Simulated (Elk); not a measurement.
**Run report: AlFe, single-point calculation**

- system: AlFe (2 atoms in the cell)
- method: DFT, PBEsol, all-electron APW+lo, Dirac cores, scalar-relativistic bands; ground state, spin-polarised (Elk 11.2.3 (patched build))

The structure derives from an entry of the Crystallography Open Database.

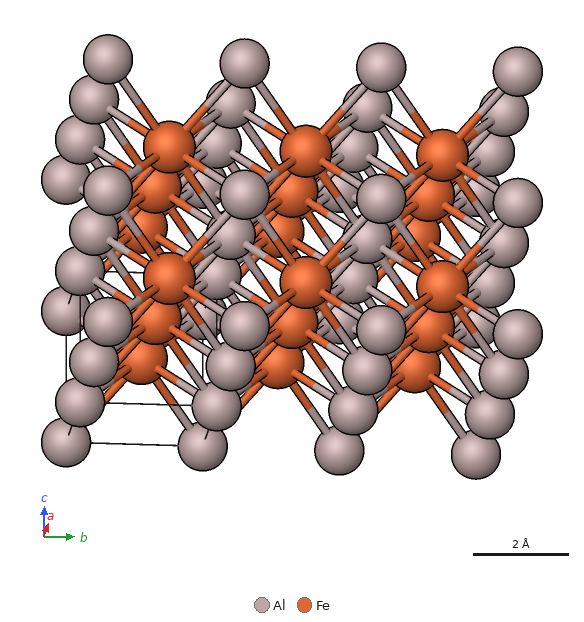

The structure as given in the input (ball-and-stick view of the cell of the calculation, repeated 3 × 3 × 2, seen at an oblique angle). Near neighbours in the crystal (not all of them lie inside the picture): Al has 8 Fe at 2.52 Å; Fe has 8 Al at 2.52 Å.

**Input file (elk.in)**
```
tasks
  0

xctype
  22

spinpol
  .true.

reducebf
  0.5

rgkmax
  7.5

gmaxvr
  14.0

lmaxapw
  9

lmaxo
  7

lmaxi
  2

nrmtscf
  1.5

lradstp
  4

nempty
  5

epspot
  1e-06

epsengy
  0.0001

maxscl
  150

swidth
  0.001

sppath
  './'

avec
  5.49910302266 0.00000000000 0.00000000000
  0.00000000000 5.49910302266 0.00000000000
  0.00000000000 0.00000000000 5.49910302266

atoms
  2
  'Al.in'
  1
  0.000000000000 0.000000000000 0.000000000000   0.000 0.000 0.000
  'Fe.in'
  1
  0.500000000000 0.500000000000 0.500000000000   0.000 0.000 -0.500

ngridk
  10 10 10
```

Run on 2 threads of Arm Neoverse N1, 90 GiB of memory available, shared host.

Launched with:
```bash
OMP_NUM_THREADS=2 elk
```

**Standard output**
```
┌─────────────────────────────────┐
│ Elk code version 11.2.3 started │
└─────────────────────────────────┘

Info(readinput): the functional depends on the density's gradient
 twice the muffin-tin radial points are taken where nrmtscf is not given

┌──────────────────┐
│ Current task : 0 │
└──────────────────┘

Warning(init1): few empty states an atom for a second variation :    5.000000000
 they are its basis, with spin, DFT+U, afieldc (12 by default), in Hartree-Fock and RDMFT; 30 and more for pressures

Info(gndstate): no moment of its own; a second start begins; STATE.OUT holds the state before

Warning(gndstate): core states of species 1 leak from the muffin-tin :   0.8717045304E-03

┌──────────────────┐
│ Elk code stopped │
└──────────────────┘
```

**INFO.OUT (set-up, first and last loops)**
```
┌─────────────────────────┐
│ Elk code version 11.2.3 │
└─────────────────────────┘

All units are atomic (Hartree, Bohr, etc.)

┌─────────────────────────────────────────────────┐
│ Ground-state run starting from atomic densities │
└─────────────────────────────────────────────────┘

Lattice vectors :
   5.499103023       0.000000000       0.000000000
   0.000000000       5.499103023       0.000000000
   0.000000000       0.000000000       5.499103023

Reciprocal lattice vectors :
   1.142583669       0.000000000       0.000000000
   0.000000000       1.142583669       0.000000000
   0.000000000       0.000000000       1.142583669

Unit cell volume      :    166.2936126
Brillouin zone volume :    1.491640055

Muffin-tin inner radius fraction :   0.1000000000E-01

Nuclei treated as point charges

Species : 1 (Al)
 parameters loaded from : Al.in
 name : aluminium
 nuclear charge    :   -13.00000000
 electronic charge :    13.00000000
 atomic mass :    49184.33496
 muffin-tin radius :    2.090000000
 number of radial points in muffin-tin :    597
 inner part over the whole radius :   0.9135896991E-02
 number on inner part of muffin-tin    :    417
 approximate nuclear radius :   0.5839653600E-04
 number of mesh points to nuclear radius :    195
 atomic positions (lattice), magnetic fields (Cartesian) :
  1 :   0.00000000  0.00000000  0.00000000    0.00000000  0.00000000  0.00000000

Species : 2 (Fe)
 parameters loaded from : Fe.in
 name : iron
 nuclear charge    :   -26.00000000
 electronic charge :    26.00000000
 atomic mass :    101799.2075
 muffin-tin radius :    2.280000000
 number of radial points in muffin-tin :    749
 inner part over the whole radius :   0.9903673831E-02
 number on inner part of muffin-tin    :    533
 approximate nuclear radius :   0.7160107270E-04
 number of mesh points to nuclear radius :    264
 atomic positions (lattice), magnetic fields (Cartesian) :
  1 :   0.50000000  0.50000000  0.50000000    0.00000000  0.00000000 -0.50000000

Total number of atoms per unit cell :    2
Total muffin-tin volume :    87.88785985
 ratio of muffin-tin to unit cell volume :   0.5285101363

Spin treatment :
 spin-polarised
 global magnetic field (Cartesian) :    0.000000000       0.000000000       0.000000000
 collinear magnetisation in z-direction

Number of Bravais lattice symmetries :   48
Number of crystal symmetries         :   48
Crystal has inversion symmetry
Real symmetric eigensolver will be used

k-point grid :     10    10    10
k-point offset :    0.000000000       0.000000000       0.000000000
k-point set is reduced with full crystal symmetry group
Total number of k-points :       56

Muffin-tin radius times maximum |G+k| :    7.500000000
 using average radius
Maximum |G+k| for APW functions       :    3.432494279
Maximum (1/2)|G+k|²                   :    5.891008488
Maximum |G| for potential and density :    14.00000000
Constant for pseudocharge density :    8
 order of it for each species :   15  15
 order of it for pair densities of each species (exact exchange by exxq0 0: 16) :   10  12
Radial integration step length :    4

G-vector grid sizes :     25    25    25
Number of G-vectors :     7809

Maximum angular momentum used for
 APW functions            :    9
 outer part of muffin-tin :    7
 inner part of muffin-tin :    2

Total nuclear charge    :   -39.00000000
Total core charge       :    14.00000000
Total valence charge    :    25.00000000
Total excess charge     :    0.000000000
Total electronic charge :    39.00000000

Effective Wigner radius, rₛ :    1.005944724

Number of empty states         :     10
Total number of valence states :     46
Total number of core states    :     14

Third-order local-orbitals added for an l without core states : T
Total number of local-orbitals :     33

Exchange-correlation functional :     22     0     0
 PBEsol, Phys. Rev. Lett. 100, 136406 (2008)
 gradient requirement :    1
 generalised gradient approximation (GGA)

Smearing type :    3
 Fermi-Dirac
Smearing width :   0.1000000000E-02
Effective electronic temperature (K) :    315.7750248

Mixing type :    3
 Broyden mixing, J. Phys. A: Math. Gen. 17, L317 (1984)

Kohn-Sham potential initialised from atomic data

┌──────────────────────────────┐
│ Self-consistent loop started │
└──────────────────────────────┘

┌─────────────────┐
│ Loop number : 1 │
└─────────────────┘

Energies :
 Fermi                       :     0.24412757250697
 sum of occupied eigenvalues :     -865.89949557560
 electron kinetic            :      1531.0764805822
 core electron kinetic       :      1328.5307888383
 Coulomb                     :     -2972.3321174491
 Coulomb potential           :     -2298.2894878283
 nuclear-nuclear             :     -267.28223435475
 electron-nuclear            :     -3120.4076532204
 Hartree                     :      415.35777012605
 Madelung                    :     -1823.1873735350
 xc potential                :     -98.580475113308
 xc effective B-field        :    -0.78561576875963E-01
 external B-field            :      0.0000000000000
 exchange                    :     -71.026238230580
 correlation                 :     -1.9721229359872
 electron entropic           :    -0.24037447625976E-03
 total energy                :     -1514.2542384080
 (external B-field energy excluded from total)

Charges :
 core                        :    14.00000000
 valence                     :    25.00000000
 interstitial                :    2.874158231
 muffin-tins (core leakage)
  species : 1 (Al)
   atom 1                    :    11.09049123     (  0.9306275704E-03)
  species : 2 (Fe)
   atom 1                    :    25.03535054     ( -0.7640939526E-06)
 total in muffin-tins        :    36.12584177
 total calculated charge     :    38.99884543
 total charge                :    39.00000000
 error                       :   0.1154567380E-02

Moments :
 interstitial                :  -0.5594911706E-01
 muffin-tins
  species : 1 (Al)
   atom 1                    :  -0.6252654509E-01
  species : 2 (Fe)
   atom 1                    :    2.025887077
 total in muffin-tins        :    1.963360532
 total moment                :    1.907411414

[... loops left out ...]

┌──────────────────┐
│ Loop number : 52 │
└──────────────────┘

Energies :
 Fermi                       :     0.32063790087034
 sum of occupied eigenvalues :     -863.26797335997
 electron kinetic            :      1531.3439889743
 core electron kinetic       :      1328.7128327578
 Coulomb                     :     -2972.4183796657
 Coulomb potential           :     -2299.1880065470
 nuclear-nuclear             :     -267.28223435475
 electron-nuclear            :     -3119.6709480870
 Hartree                     :      414.53480277607
 Madelung                    :     -1822.8243763922
 xc potential                :     -95.411242633674
 xc effective B-field        :    -0.12709710044276E-01
 external B-field            :      0.0000000000000
 exchange                    :     -70.960889309548
 correlation                 :     -1.9755884113792
 electron entropic           :    -0.19902715428733E-03
 total energy                :     -1514.0110674395
 (external B-field energy excluded from total)

Charges :
 core                        :    14.00000000
 valence                     :    25.00000000
 interstitial                :    2.913432887
 muffin-tins (core leakage)
  species : 1 (Al)
   atom 1                    :    11.14253652     (  0.8717045304E-03)
  species : 2 (Fe)
   atom 1                    :    24.94403059     ( -0.7640940609E-06)
 total in muffin-tins        :    36.08656711
 total calculated charge     :    38.99897405
 total charge                :    39.00000000
 error                       :   0.1025945849E-02

Moments :
 interstitial                :  -0.1125071771E-01
 muffin-tins
  species : 1 (Al)
   atom 1                    :  -0.2849771177E-01
  species : 2 (Fe)
   atom 1                    :   0.8041516711
 total in muffin-tins        :   0.7756539593
 total moment                :   0.7644032416

┌──────────────────────────────┐
│ Self-consistent loop stopped │
└──────────────────────────────┘

Warning : core states of species 1 leak from the muffin-tin :   0.8717045304E-03

Wrote STATE.OUT
```

**Results in brief**

| quantity | value |
| --- | --- |
| outcome | converged |
| space group (tolerance 0.01 Å) | Pm-3m (221) |
| total energy | −1514.011067 hartree |
| Fermi energy | 0.320638 hartree |
| wall time | 93 s (CPU time 3 min) |
| peak memory | 0.07 GiB |

The electronic state found may not be the lowest one. The program warns: few empty states an atom for a second variation :    5.000000000 they are its basis, with spin, DFT+U, afieldc (12 by default), in Hartree-Fock and RDMFT; 30 and more for pressures; core states of species 1 leak from the muffin-tin.
